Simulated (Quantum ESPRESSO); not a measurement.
# Collinear magnetic orders of CrSBr with Quantum ESPRESSO

Does CrSBr prefer parallel or opposed moments, or none?

Program: Quantum ESPRESSO 7.5. Level of theory: PBE with U = 3.5 eV on Cr d (ortho-atomic projectors); plane waves with GBRV 1.5 PBE potentials, no spin-orbit coupling. Results are calculated unless marked as measured.

**1. The structure**

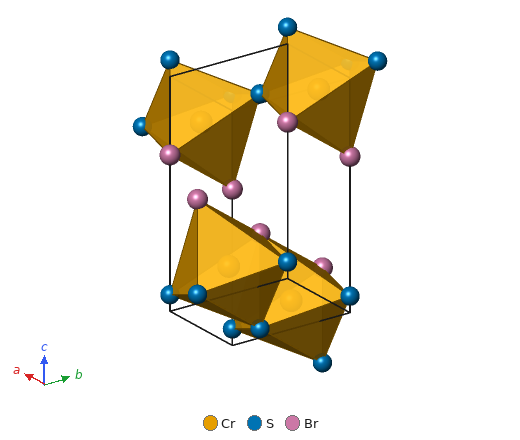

The cell as given, from a free direction (chromium orange, sulfur blue, bromine pink). Some periodic images of atoms are drawn too.

The cell comes from Materials Project 2023-11-01, a database of computed structures, and need not be the stable phase.

**2. Run 1 (ferro ++)**

The signs are those of the starting moments on the seeded atoms, the atoms that are given a moment.

pw.in reads:

```
&CONTROL
  calculation = 'scf'
  prefix = 'pwscf'
  outdir = './tmp'
  pseudo_dir = './pseudo'
  disk_io = 'nowf'
/
&SYSTEM
  ibrav = 0
  celldm(1) = 8
  nat = 6
  ntyp = 3
  ecutwfc = 40
  ecutrho = 280
  nbnd = 40
  occupations = 'smearing'
  smearing = 'fd'
  degauss = 0.00367493
  nspin = 2
  starting_magnetization(1) = 0.2143
  starting_magnetization(2) = 0
  starting_magnetization(3) = 0
/
&ELECTRONS
  conv_thr = 1.2d-08
  electron_maxstep = 150
  mixing_beta = 0.3
/
ATOMIC_SPECIES
Cr     51.9961 cr_pbe_v1.5.uspp.F.UPF
S      32.0600 s_pbe_v1.4.uspp.F.UPF
Br     79.9040 br_pbe_v1.4.uspp.F.UPF
CELL_PARAMETERS alat
   0.8363115576062    0.0000000000000    0.0000000000000
   0.0000000000000    1.1233174237334    0.0000000000000
   0.0000000000000    0.0000000000000    1.9828051400013
ATOMIC_POSITIONS crystal
Cr      0.5000000000    0.0000000000    0.8787434000
Cr      0.0000000000    0.5000000000    0.1212566000
S       0.5000000000    0.5000000000    0.9295014300
S       0.0000000000    0.0000000000    0.0704985700
Br      0.0000000000    0.0000000000    0.6659578600
Br      0.5000000000    0.5000000000    0.3340421400
K_POINTS automatic
6 6 6 0 0 0
HUBBARD {ortho-atomic}
U Cr-3d 3.5000
```

Run with:

```bash
OMP_NUM_THREADS=1 mpirun -n 4 pw.x -nk 4 -in pw.in > pw.out
```

The log of the run:

```text
Program PWSCF v.7.5 starts

     Message from routine setup:
     using ibrav=0 with symmetry is DISCOURAGED, use correct ibrav instead

     K-points division:     npool     =       4
     Subspace diagonalization in iterative solution of the eigenvalue problem:

     G-vector sticks info
     --------------------
     sticks:   dense  smooth     PW     G-vecs:    dense   smooth      PW
     Sum        1329     771    233                75421    32697    5423

     Using Slab Decomposition

     bravais-lattice index     =            0
     lattice parameter (alat)  =       8.0000  a.u.
     unit-cell volume          =     953.7193 (a.u.)^3
     number of atoms/cell      =            6
     number of atomic types    =            3
     number of electrons       =        54.00
     number of Kohn-Sham states=           40
     kinetic-energy cutoff     =      40.0000  Ry
     charge density cutoff     =     280.0000  Ry
     scf convergence threshold =      1.2E-08
     mixing beta               =       0.3000
     number of iterations used =            8  plain     mixing
     Exchange-correlation=  SLA  PW   PBX  PBC
                           (   1   4   3   4   0   0   0)
     Hubbard projectors: ortho-atomic
     Hubbard parameters of DFT+U (Dudarev formulation) in eV:
     U(Cr-3d) =  3.5000

     Internal variables: lda_plus_u =T, lda_plus_u_kind = 0

     Internal variables: orbital_resolved =F, hub_pot_fix =F, apply_U = F

     celldm(1)=   8.000000  celldm(2)=   0.000000  celldm(3)=   0.000000
     celldm(4)=   0.000000  celldm(5)=   0.000000  celldm(6)=   0.000000

     crystal axes: (cart. coord. in units of alat)
               a(1) = (   0.836312   0.000000   0.000000 )
               a(2) = (   0.000000   1.123317   0.000000 )
               a(3) = (   0.000000   0.000000   1.982805 )

     reciprocal axes: (cart. coord. in units 2 pi/alat)
               b(1) = (  1.195727  0.000000  0.000000 )
               b(2) = (  0.000000  0.890220  0.000000 )
               b(3) = (  0.000000  0.000000  0.504336 )

     PseudoPot. # 1 for Cr read from file:
     cr_pbe_v1.5.uspp.F.UPF
     Pseudo is Ultrasoft + core correction, Zval = 14.0
     Generated by new atomic code, or converted to UPF format
     Using radial grid of  857 points,  6 beta functions with:
                l(1) =   0
                l(2) =   0
                l(3) =   1
                l(4) =   1
                l(5) =   2
                l(6) =   2
     Q(r) pseudized with  8 coefficients,  rinner =    0.950   0.950   0.950
                                                       0.950   0.950

     PseudoPot. # 2 for S  read from file:
     s_pbe_v1.4.uspp.F.UPF
     Pseudo is Ultrasoft + core correction, Zval =  6.0
     Generated by new atomic code, or converted to UPF format
     Using radial grid of  907 points,  6 beta functions with:
                l(1) =   0
                l(2) =   0
                l(3) =   1
                l(4) =   1
                l(5) =   2
                l(6) =   2
     Q(r) pseudized with  8 coefficients,  rinner =    1.300   1.300   1.300
                                                       1.300   1.300

     PseudoPot. # 3 for Br read from file:
     br_pbe_v1.4.uspp.F.UPF
     Pseudo is Ultrasoft + core correction, Zval =  7.0
     Generated by new atomic code, or converted to UPF format
     Using radial grid of  879 points,  6 beta functions with:
                l(1) =   0
                l(2) =   0
                l(3) =   1
                l(4) =   1
                l(5) =   2
                l(6) =   2
     Q(r) pseudized with  8 coefficients,  rinner =    1.100   1.100   1.100
                                                       1.100   1.100

     atomic species   valence    mass     pseudopotential
     Cr               14.00    51.99610     Cr( 1.00)
     S                 6.00    32.06000     S ( 1.00)
     Br                7.00    79.90400     Br( 1.00)

     Starting magnetic structure
     atomic species   magnetization
     Cr              0.214
     S               0.000
     Br              0.000

      8 Sym. Ops., with inversion, found ( 4 have fractional translation)

   Cartesian axes

     site n.     atom                  positions (alat units)
         1        Cr     tau(   1) = (   0.4181558   0.0000000   1.7423769  )
         2        Cr     tau(   2) = (   0.0000000   0.5616587   0.2404282  )
         3        S      tau(   3) = (   0.4181558   0.5616587   1.8430202  )
         4        S      tau(   4) = (   0.0000000   0.0000000   0.1397849  )
         5        Br     tau(   5) = (   0.0000000   0.0000000   1.3204647  )
         6        Br     tau(   6) = (   0.4181558   0.5616587   0.6623405  )

     number of k points=    64  Fermi-Dirac smearing, width (Ry)=  0.0037
                       cart. coord. in units 2pi/alat
        k(    1) = (   0.0000000   0.0000000   0.0000000), wk =   0.0046296
        k(    2) = (   0.0000000   0.0000000   0.0840560), wk =   0.0092593
        k(    3) = (   0.0000000   0.0000000   0.1681120), wk =   0.0092593
        k(    4) = (   0.0000000   0.0000000  -0.2521680), wk =   0.0046296
        k(    5) = (   0.0000000   0.1483701   0.0000000), wk =   0.0092593
        [... 59 further k-points ...]

     Dense  grid:    75421 G-vectors     FFT dimensions: (  36,  48,  90)

     Smooth grid:    32697 G-vectors     FFT dimensions: (  30,  40,  64)

     Check: negative core charge=   -0.000003
     Generating pointlists ...
     new r_m :   0.2331 (alat units)  1.8651 (a.u.) for type    1
     new r_m :   0.2331 (alat units)  1.8651 (a.u.) for type    2
     new r_m :   0.2450 (alat units)  1.9603 (a.u.) for type    3

     Initial potential from superposition of free atoms

     starting charge      51.9999, renormalised to      54.0000

     negative rho (up, down):  2.435E-03 1.570E-03

     STARTING HUBBARD OCCUPATIONS:

     =================== HUBBARD OCCUPATIONS ===================
     ------------------------ ATOM    1 ------------------------
     Tr[ns(  1)] (up, down, total) =   3.40000  0.00000  3.40000
     Atomic magnetic moment for atom   1 =   3.40000
     [... lines left out ...]
     ------------------------ ATOM    2 ------------------------
     Tr[ns(  2)] (up, down, total) =   3.40000  0.00000  3.40000
     Atomic magnetic moment for atom   2 =   3.40000
     [... lines left out ...]
     Number of occupied Hubbard levels =    6.8000

     Atomic wfc used for Hubbard projectors are orthogonalized

     Starting wfcs are   36 randomized atomic wfcs +    4 random wfcs

     Self-consistent Calculation

     iteration #  1     ecut=    40.00 Ry     beta= 0.30
     Davidson diagonalization with overlap
     ethr =  1.00E-02,  avg # of iterations =  5.4

     =================== HUBBARD OCCUPATIONS ===================
     ------------------------ ATOM    1 ------------------------
     Tr[ns(  1)] (up, down, total) =   3.57922  0.37056  3.94978
     Atomic magnetic moment for atom   1 =   3.20866
     [... lines left out ...]
     ------------------------ ATOM    2 ------------------------
     Tr[ns(  2)] (up, down, total) =   3.57922  0.37056  3.94978
     Atomic magnetic moment for atom   2 =   3.20866
     [... lines left out ...]
     Number of occupied Hubbard levels =    7.8996

     negative rho (up, down):  1.637E-03 2.538E-03

     total energy              =    -492.66381704 Ry
     estimated scf accuracy    <       1.17174617 Ry

     total magnetization       =     6.00 Bohr mag/cell
     absolute magnetization    =     6.94 Bohr mag/cell

     iteration #  2     ecut=    40.00 Ry     beta= 0.30
     Davidson diagonalization with overlap
     ethr =  2.17E-03,  avg # of iterations =  2.1

     negative rho (up, down):  8.634E-04 3.212E-03

     total energy              =    -492.91029826 Ry
     estimated scf accuracy    <       0.09024561 Ry

     total magnetization       =     6.00 Bohr mag/cell
     absolute magnetization    =     7.29 Bohr mag/cell

     iteration #  3     ecut=    40.00 Ry     beta= 0.30
     Davidson diagonalization with overlap
     ethr =  1.67E-04,  avg # of iterations =  6.2

     negative rho (up, down):  0.000E+00 4.759E-03

     total energy              =    -492.93439103 Ry
     estimated scf accuracy    <       0.03132369 Ry

     total magnetization       =     6.00 Bohr mag/cell
     absolute magnetization    =     7.27 Bohr mag/cell

     [... further iterations left out ...]

     iteration # 10     ecut=    40.00 Ry     beta= 0.30
     Davidson diagonalization with overlap
     ethr =  9.54E-09,  avg # of iterations =  2.0

     negative rho (up, down):  0.000E+00 7.863E-03

     total energy              =    -492.94492952 Ry
     estimated scf accuracy    <       0.00000057 Ry

     total magnetization       =     6.00 Bohr mag/cell
     absolute magnetization    =     7.45 Bohr mag/cell

     iteration # 11     ecut=    40.00 Ry     beta= 0.30
     Davidson diagonalization with overlap
     ethr =  1.05E-09,  avg # of iterations =  2.0

     negative rho (up, down):  0.000E+00 7.862E-03

     total energy              =    -492.94493027 Ry
     estimated scf accuracy    <       0.00000018 Ry

     total magnetization       =     6.00 Bohr mag/cell
     absolute magnetization    =     7.45 Bohr mag/cell

     iteration # 12     ecut=    40.00 Ry     beta= 0.30
     Davidson diagonalization with overlap
     ethr =  3.31E-10,  avg # of iterations =  2.0

     negative rho (up, down):  0.000E+00 7.863E-03

     total energy              =    -492.94493063 Ry
     estimated scf accuracy    <       0.00000003 Ry

     total magnetization       =     6.00 Bohr mag/cell
     absolute magnetization    =     7.45 Bohr mag/cell

     iteration # 13     ecut=    40.00 Ry     beta= 0.30
     Davidson diagonalization with overlap
     ethr =  4.96E-11,  avg # of iterations =  2.8

     negative rho (up, down):  0.000E+00 7.864E-03

     Magnetic moment per site  (integrated on atomic sphere of radius R)
     atom   1 (R=0.233)  charge= 11.8204  magn=  2.9524
     atom   2 (R=0.233)  charge= 11.8204  magn=  2.9524
     atom   3 (R=0.233)  charge=  4.1329  magn= -0.2070
     atom   4 (R=0.233)  charge=  4.1329  magn= -0.2070
     atom   5 (R=0.245)  charge=  4.7707  magn= -0.0589
     atom   6 (R=0.245)  charge=  4.7707  magn= -0.0589

     End of self-consistent calculation

     =================== HUBBARD OCCUPATIONS ===================
     ------------------------ ATOM    1 ------------------------
     Tr[ns(  1)] (up, down, total) =   3.84597  0.51144  4.35741
     Atomic magnetic moment for atom   1 =   3.33453
     [... lines left out ...]
     ------------------------ ATOM    2 ------------------------
     Tr[ns(  2)] (up, down, total) =   3.84597  0.51144  4.35741
     Atomic magnetic moment for atom   2 =   3.33453
     [... lines left out ...]
     Number of occupied Hubbard levels =    8.7148

     Number of k-points >= 100: set verbosity='high' to print the bands.

     the Fermi energy is     5.4645 ev

!    total energy              =    -492.94493088 Ry
     estimated scf accuracy    <          5.0E-09 Ry
     smearing contrib. (-TS)   =      -0.00000236 Ry
     internal energy E=F+TS    =    -492.94492852 Ry

     The total energy is F=E-TS. E is the sum of the following terms:
     one-electron contribution =    -395.70214091 Ry
     hartree contribution      =     213.22716416 Ry
     xc contribution           =    -114.39000993 Ry
     ewald contribution        =    -196.33329426 Ry
     Hubbard energy            =       0.25335242 Ry

     total magnetization       =     6.00 Bohr mag/cell
     absolute magnetization    =     7.45 Bohr mag/cell

     convergence has been achieved in  13 iterations

=------------------------------------------------------------------------------=
   JOB DONE.
=------------------------------------------------------------------------------=
```

Wall time 1.8 min (4 MPI ranks of Arm Neoverse V2, shared host); peak memory 1 GiB; 7.2 min of CPU time.

Spin moment in the atom's sphere by atom:

| atom | spin moment in the atom's sphere (μB) |
| --- | --- |
| Cr1 | 2.95 |
| Cr2 | 2.95 |
| S3 | -0.21 |
| S4 | -0.21 |
| Br5 | -0.06 |
| Br6 | -0.06 |

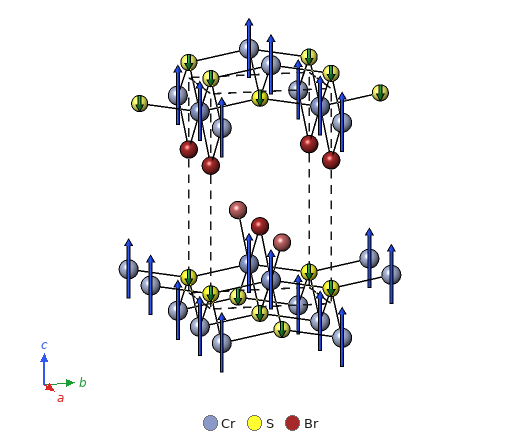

Spin moment in the atom's sphere as arrows, the longest 2.95 μB. Up and down stand for the sign. Arrows give size and sign along the axis of quantisation, drawn up and down the page. Each arrow also spans its atom, so small moments look longer than they are. The two directions have two colours. Some periodic images of atoms are drawn too.

Read from the output:

```
smearing term TS       : 3.21e-5 eV
magnetization          : 6 μB
absolute magnetization : 7.449 μB
final state            : ferromagnetic
```

(Continued in part 2 of 2.)

[Logs and program files are shortened in this print: banners, set-up blocks, solver, clock and traceback lines can be left out without a mark of their own.]

[Logs are printed without paths, hosts, clocks, repeated set-up lines and the standing remarks that a program may print on its own settings, such as how far it seeks lower states.]

[Hosts, paths, dates, database ids (printed as entryN), source tags and the programs' standing remarks are cut or masked in the printed files.]

[Where a cell is said to come from a database of computed structures, the database is the Materials Project.]
